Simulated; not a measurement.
# The crystal structure of Li₂TeO₃

Li₂TeO₃ in the monoclinic space group C2/c; a = 5.034 Å, b = 9.532 Å, c = 13.367 Å and β = 95.4°. The picture shows the structure after relaxing cell and atoms with PBEsol.

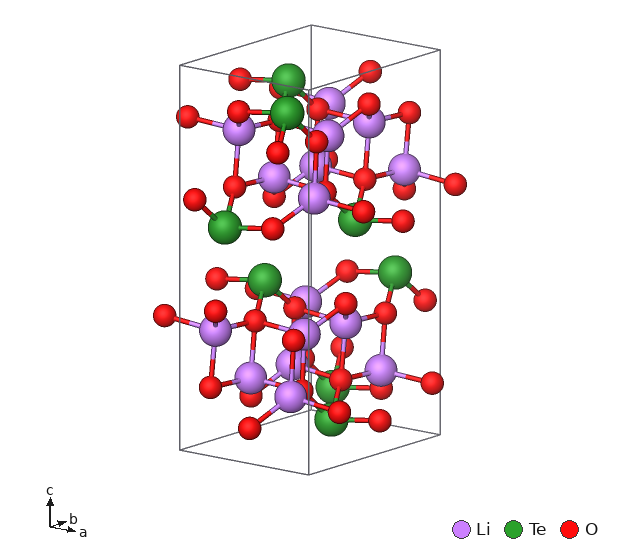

Thin lines mark the conventional cell. Atoms beyond the cell are drawn where they complete the neighbours of those inside.

Around each Li lie four O, 1.93–1.99 Å away. Each Te has three O neighbours, 1.87–1.88 Å away. The bonds drawn link the atoms into layers; none run from one layer to the next.

With 8 formula units in a cell of 638.7 Å³ the density is 3.94 g/cm³. Whether Li₂TeO₃ takes this structure at room conditions isn't tested here.

Measured cost: 2.1 min on 4 threads of Arm Neoverse V2, shared host (cell relaxation, PBEsol, Li2TeO3, 24 atoms, k-mesh 6×6×2, cutoff 420 eV).
